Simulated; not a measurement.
## Single-point calculation of CuAu

- system: CuAu (8 atoms in the cell)
- method: DFT, PBEsol, PAW with the program's default frozen-core files, scalar-relativistic, no spin polarisation

The structure derives from an entry of the Crystallography Open Database. It belongs to a series of runs on one base structure; here: further holes in Au by PAW files.

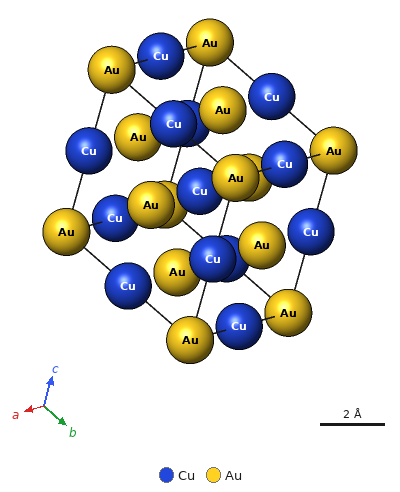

Fig. 1: The structure as given in the input (spheres-only view of the cell of the calculation, seen at an oblique angle). An atom can appear more than once, as a periodic image.

**Input file**
```yaml
crystal:
  lattice:
    - [-2.8107494552, 2.8107494552, 3.685]
    - [2.8107494552, -2.8107494552, 3.685]
    - [2.8107494552, 2.8107494552, -3.685]
  atoms:
    - { symbol: Cu, position: [0.5, 0.0, 0.0] }
    - { symbol: Cu, position: [0.0, 0.5, 0.0] }
    - { symbol: Cu, position: [0.0, 0.0, 0.5] }
    - { symbol: Cu, position: [0.5, 0.5, 0.5] }
    - { symbol: Au, position: [0.0, 0.0, 0.0] }
    - { symbol: Au, position: [0.5, 0.5, 0.0] }
    - { symbol: Au, position: [0.5, 0.0, 0.5] }
    - { symbol: Au, position: [0.0, 0.5, 0.5] }
kpoints:
  mp_grid: { grid: [7, 7, 7] }
scf:
  occupations: { method: fermi_dirac, width: 0.0816 }
hamiltonian:
  xc: pbesol
  pseudopotentials: { kind: paw }
output:
  forces: true
  stress: true
  eigenvalues: true
  core_levels:
    shells: { Au: ["3d", "4d", "4f"] }
    counted_from: fermi_level
    add_spin: always
```

Run on 2 threads of AMD EPYC (Zen 5), 32 GiB of memory available, shared host.

Launch command:
```bash
dft run input.yaml --threads 2 --pin off --max-ram 5120MiB --backend cpu --events-out ev --progress --plain --runs-dir out
```

**The program's output**
```
Engine: dft, x86_64-unknown-linux-gnu
Pseudopotentials: kind: paw
Pseudopotential: Cu, paw, valence charge 19, recommended cutoff 420 eV (normal), Cu.paw
Pseudopotential: Au, paw, valence charge 19, recommended cutoff 420 eV (normal), Au.paw
Functional definition: PBEsol
  exchange = pbesol_x
  correlation = pbesol_c
Crystal: 8 atoms, lattice volume = 116.451 Å³
Basis set: ecut = 420 eV, 2269 PW (Γ), exchange–correlation on 80×80×80 points (8 copies of the dense FFT grid, shifted against one another)
Bands: 92, of which v1, the nominal top of the filled ones, is band 76 counted from 1 (75 counted from 0)
Symmetry: 64 space group operations
Space group: P4/mmm (ITA 123), of the structure as read, at distance tolerance 4.9e-5 Å
k-points: 40 of 343
Non-local potential: Cu, projectors of the file, l = 0: 3, l = 1: 2, l = 2: 3, l = 3: 1
Non-local potential: Au, projectors of the file, l = 0: 3, l = 1: 2, l = 2: 2, l = 3: 1
PAW form: soft (Blöchl's): semilocal exchange-correlation on the pseudo side does not see the compensation charge
PAW frozen core: Cu, regenerated for the run's functional, and the local potential with it (the file was generated under x = pbe(κ = 0.804, μ = 0.2195149727645171), c = pbe(β = 0.06672455060314922))
PAW frozen core: Au, regenerated for the run's functional, and the local potential with it (the file was generated under x = pbe(κ = 0.804, μ = 0.2195149727645171), c = pbe(β = 0.06672455060314922))
PAW one-centre angular grid: Cu, 590 points (default); XC on 64 Gauss nodes
PAW one-centre angular grid: Au, 590 points (default); XC on 64 Gauss nodes
Initial density: superposition of atomic densities (neutral atoms: chi_scale 0, normalization atom), corrected by the library's trained network
Initial wavefunctions: pseudopotential atomic-orbital guess
Functional: x = pbesol(κ = 0.804, μ = 0.12345679012345678), c = pbesol(β = 0.046)
SCF iter   1: F=—  HF=-78383.948733 eV  |F-HF|=—  |Δ(HF+E_count)|=         —  Δρ=1.71e-2  dr2=2.05e-1  ethr=1.77e-3  ⟨swp⟩=5.0  Hψ=11695  notcnv=0  defer=176
preconditioner: auto → Kerker (q_TF=auto, 2.852 Å⁻¹)  [metal: Δε(μ)=0.040 eV  Ē_g=10.362 eV  σ=0.082 eV  W_gap=0.12  n_scr=58 (ndim 8)  ℏωp=32.3 eV  f_vac=0.000  D(μ)=2.76/eV (n_scr^D=14)]
SCF iter   2: F=—  HF=-78383.912768 eV  |F-HF|=—  |Δ(HF+E_count)|=   3.60e-2  Δρ=3.10e-3  dr2=9.25e-3  ethr=1.35e-4  ⟨swp⟩=2.0  Hψ=5561  notcnv=0  defer=281
SCF iter   3: F=—  HF=-78383.909571 eV  |F-HF|=—  |Δ(HF+E_count)|=   3.20e-3  Δρ=2.23e-3  dr2=4.81e-3  ethr=6.09e-6  ⟨swp⟩=3.0  Hψ=6545  notcnv=0  defer=281
SCF iter   4: F=—  HF=-78383.908183 eV  |F-HF|=—  |Δ(HF+E_count)|=   1.39e-3  Δρ=3.18e-4  dr2=1.26e-4  ethr=3.17e-6  ⟨swp⟩=2.0  Hψ=4642  notcnv=0  defer=281
SCF iter   5: F=—  HF=-78383.908279 eV  |F-HF|=—  |Δ(HF+E_count)|=   9.60e-5  Δρ=1.13e-4  dr2=1.11e-5  ethr=8.28e-8  ⟨swp⟩=2.1  Hψ=5460  notcnv=0  defer=281
SCF iter   6: F=—  HF=-78383.908258 eV  |F-HF|=—  |Δ(HF+E_count)|=   2.09e-5  Δρ=2.76e-5  dr2=1.11e-6  ethr=7.33e-9  ⟨swp⟩=2.0  Hψ=4377  notcnv=0  defer=281
SCF iter   7: F=—  HF=-78383.908258 eV  |F-HF|=—  |Δ(HF+E_count)|=   1.58e-7  Δρ=1.10e-5  dr2=2.30e-7  ethr=7.32e-10  ⟨swp⟩=2.0  Hψ=6118  notcnv=0  defer=281
SCF iter   8: F=-78383.908258 eV  HF=-78383.908258 eV  |F-HF|=6.52e-9  |Δ(HF+E_count)|=   5.54e-8  Δρ=2.46e-6  dr2=8.81e-9  ethr=6.58e-11  ⟨swp⟩=9.0  Hψ=15165  notcnv=0
SCF 1 converged in 8 iterations: F = -78383.908258 eV  dr2 = 8.81e-9
  greatest PAW one-centre occupation: 1.001 electrons in one spin orbital (limit 2), on the Au atom at site 7 (counted from 0), in its partial waves of l = 0
── core hole 1/3: 3d of Au 4 ──
── 3d of Au 4: 2227.068 eV over the cell without the hole, in 13 iterations ──
── core hole 2/3: 4d of Au 4 ──
── 4d of Au 4: 329.847 eV over the cell without the hole, in 13 iterations ──
── core hole 3/3: 4f of Au 4 ──
── 4f of Au 4: 85.203 eV over the cell without the hole, in 13 iterations ──
SCF converged after 8 iterations
Free energy (F): -78383.908258 eV
Harris-Foulkes:  -78383.908258 eV  (|F-HF|=6.52e-9)
Internal energy: -78383.849683 eV  (E = F + TS)
E sigma→0 (E₀):  -78383.878970 eV
Entropy (-TS):   -0.058575 eV (-7.322 meV/atom)
Fermi energy:    18.777127 eV
--- Per-component energies (eV) ---
  E_band       = -2251.528545
  E_kinetic    = 3616.797215
  E_local      = -23589.979550  (includes V_loc(G=0)·N_el)
  E_nonlocal   = 1892.660008
  E_hartree    = 10334.489765
  E_xc         = -1261.058952
  E_vxc        = -1558.206404  (∫ρ·V_xc dr)
  E_paw        = -44783.528580  (= ΣΔE_a)
  E_vpaw       = -3281.791303  (= ΣTr[D̂ρ^β])
  E_aug_tail   = 0.006443  (compensation charges beyond the density's cutoff)
  E_ewald      = -24595.298757
  E_core_change = 2.062725  (= ΣΔE_core)
  E_smearing   = -0.058575  (= −TS)
  E_closure    = -0.000000  (closes the sum)
  Σ components = -78383.908258   (vs F -78383.908258, Δ=0.00e0)
--- Forces (eV/Å), atoms counted from 1 ---
  atom   1  Cu     0.00000000    -0.00000000     0.00000000
  atom   2  Cu     0.00000000    -0.00000000    -0.00000000
  atom   3  Cu     0.00000000    -0.00000000    -0.00000000
  atom   4  Cu     0.00000000    -0.00000000    -0.00000000
  atom   5  Au     0.00000000    -0.00000000    -0.00000000
  atom   6  Au     0.00000000    -0.00000000     0.00000000
  atom   7  Au     0.00000000    -0.00000000     0.00000000
  atom   8  Au     0.00000000    -0.00000000    -0.00000000
  max |Σ_I F_I| component: 3.07e-28 eV/Å
--- Stress (GPa, compression-positive) ---
       -3.519388      -0.000000      -0.000000
       -0.000000      -3.519388       0.000000
       -0.000000      -0.000000      -4.166683
  P = ⅓ Tr σ = -3.7352 GPa (-37.352 kbar)
--- Band table (eV; the first three rows and the last of 40) ---
  k-point 0: bands = ["-93.1463", "-93.1452", "-93.1452", "-93.1441", "-87.0880", "-87.0819", "-87.0819", "-87.0760", "-50.6914", "-50.6914", "-50.6898", "-50.6898", "-50.6898", "-50.6887", "-50.6887", "-50.6866", "-50.6731", "-50.6731", "-50.6717", "-50.6717", "-38.5616", "-38.5616", "-38.5470", "-38.5470", "-38.4601", "-38.4508", "-38.4508", "-38.4328", "-38.4043", "-38.4043", "-38.3917", "-38.3917", "8.9454", "11.6572", "11.8235", "11.8235", "12.1303", "12.1303", "12.1846", "12.3391", "12.9739", "12.9739", "13.1790", "14.3157", "14.3157", "14.7308", "14.7308", "14.7421", "14.7421", "14.7476", "14.7476", "15.8244", "15.9851", "16.1176", "16.1176", "16.6841", "16.9747", "16.9747", "17.0978", "17.1064", "17.1064", "17.1351", "17.1364", "17.1742", "17.1936", "17.2291", "17.2291", "17.2794", "17.2794", "17.3556", "17.3556", "17.4527", "17.4527", "17.6686", "17.6686", "17.6826", "17.6826", "19.3845", "19.3845", "20.8182", "21.4687", "21.4687", "23.1482", "23.1482", "23.9316", "25.5974", "26.7894", "28.7441", "28.7441", "28.7759", "30.3279", "30.3279"]
  k-point 1: bands = ["-93.1462", "-93.1452", "-93.1452", "-93.1442", "-87.0874", "-87.0819", "-87.0819", "-87.0766", "-50.6904", "-50.6904", "-50.6896", "-50.6890", "-50.6890", "-50.6887", "-50.6887", "-50.6867", "-50.6740", "-50.6739", "-50.6726", "-50.6726", "-38.5531", "-38.5531", "-38.5403", "-38.5399", "-38.4588", "-38.4508", "-38.4508", "-38.4342", "-38.4118", "-38.4114", "-38.4001", "-38.4001", "9.1845", "11.8017", "11.9318", "11.9318", "12.2569", "12.2569", "12.3187", "12.4618", "13.0513", "13.0676", "13.1770", "14.2281", "14.2281", "14.6470", "14.6503", "14.6503", "14.7522", "14.7853", "14.7853", "15.7132", "16.0265", "16.1326", "16.1326", "16.2877", "16.2877", "16.4674", "16.5831", "16.5831", "16.6770", "16.9629", "16.9716", "16.9915", "16.9915", "17.0330", "17.0797", "17.0797", "17.0974", "17.1038", "17.3102", "17.3604", "17.4480", "18.0762", "18.0762", "18.1899", "18.2598", "18.2598", "20.1983", "21.4848", "22.2831", "22.2831", "23.5670", "23.5670", "24.4865", "26.5365", "26.5820", "28.1120", "28.4222", "28.8585", "29.9346", "30.7537"]
  k-point 2: bands = ["-93.1459", "-93.1452", "-93.1452", "-93.1445", "-87.0857", "-87.0819", "-87.0819", "-87.0783", "-50.6892", "-50.6886", "-50.6886", "-50.6876", "-50.6876", "-50.6872", "-50.6867", "-50.6867", "-50.6763", "-50.6762", "-50.6753", "-50.6753", "-38.5295", "-38.5295", "-38.5214", "-38.5203", "-38.4550", "-38.4510", "-38.4510", "-38.4380", "-38.4325", "-38.4313", "-38.4236", "-38.4236", "9.8755", "12.1171", "12.2341", "12.2341", "12.6139", "12.6139", "12.7175", "12.7933", "13.1318", "13.2729", "13.3437", "14.0198", "14.0198", "14.3477", "14.3477", "14.3736", "14.6668", "14.9118", "14.9118", "15.2558", "15.2558", "15.3198", "15.3470", "15.9011", "15.9011", "16.1498", "16.1915", "16.2778", "16.2778", "16.3939", "16.6937", "16.7455", "16.7455", "16.7959", "16.7967", "16.8822", "16.9090", "16.9090", "16.9551", "17.0219", "17.3740", "17.4347", "18.2578", "18.2578", "18.7220", "18.7220", "21.6696", "22.9569", "24.2941", "24.2941", "24.6892", "24.7703", "24.7703", "25.8673", "26.6853", "28.1128", "28.2578", "28.7079", "29.9424", "31.2724"]
  k-point 39: bands = ["-93.1463", "-93.1452", "-93.1452", "-93.1442", "-87.0876", "-87.0823", "-87.0817", "-87.0763", "-50.6912", "-50.6904", "-50.6899", "-50.6898", "-50.6888", "-50.6882", "-50.6880", "-50.6871", "-50.6740", "-50.6730", "-50.6726", "-50.6718", "-38.5618", "-38.5548", "-38.5477", "-38.5393", "-38.4651", "-38.4473", "-38.4460", "-38.4380", "-38.4121", "-38.4036", "-38.3997", "-38.3926", "10.9178", "11.8544", "12.2049", "12.2662", "12.5082", "12.8189", "12.9883", "13.1299", "13.2442", "13.2990", "13.3281", "13.4653", "13.8762", "14.1987", "14.7811", "14.9874", "15.0072", "15.0720", "15.0797", "15.1037", "15.3255", "15.4067", "15.4787", "15.6419", "15.6660", "15.7259", "15.8062", "15.8710", "15.8839", "15.9992", "16.1601", "16.4418", "16.4478", "16.5433", "16.5488", "16.6283", "16.6608", "16.6741", "16.6822", "16.8713", "17.0741", "17.1680", "17.5257", "17.9783", "18.6799", "19.3895", "23.1867", "23.8140", "23.8343", "24.2661", "26.2772", "26.4940", "27.2627", "27.3357", "27.9088", "28.2320", "28.4231", "29.0790", "29.9568", "30.0338"]
--- Core levels from the Fermi level (as output.core_levels.counted_from types it; a hole's nearest image at 5.4 Å) ---
  the holes have spin, as output.core_levels.add_spin types it
  atom         alike  shell      binding/eV   shift/eV difference/eV images/eV   SCF
  Au 4             4     3d        2227.068     +0.000      2227.068         –    13
  Au 4             4     4d         329.847     +0.000       329.847         –    13
  Au 4             4     4f          85.203     +0.000        85.203         –    13
  the dataset of Au with a 3d hole: scattering error 0.004 eV; free atom: scalar-relativistic, large and small components
  the two lines of Au's 3d: 3d3/2 +51.070 eV and 3d5/2 -34.047 eV off its levels, 2 : 3 in strength
  the dataset of Au with a 4d hole: scattering error 0.003 eV; free atom: scalar-relativistic, large and small components
  the two lines of Au's 4d: 4d3/2 +10.873 eV and 4d5/2 -7.249 eV off its levels, 2 : 3 in strength
  the dataset of Au with a 4f hole: scattering error 0.003 eV; free atom: scalar-relativistic, large and small components
  the two lines of Au's 4f: 4f5/2 +2.084 eV and 4f7/2 -1.563 eV off its levels, 3 : 4 in strength
```

**Summary**

```csv
quantity,value
outcome,converged
space group (tolerance 0.01 Å),P4/mmm (123)
electrons treated,152
free energy,−78383.9083 eV
Fermi energy,18.777 eV
pressure,−3.74 GPa
largest force (length of the vector),under 0.001 eV/Å
wall time,36 s (CPU time 70 s)
peak memory,0.98 GiB
```

**Notes**

Spin–orbit coupling is left out, which matters for Au.
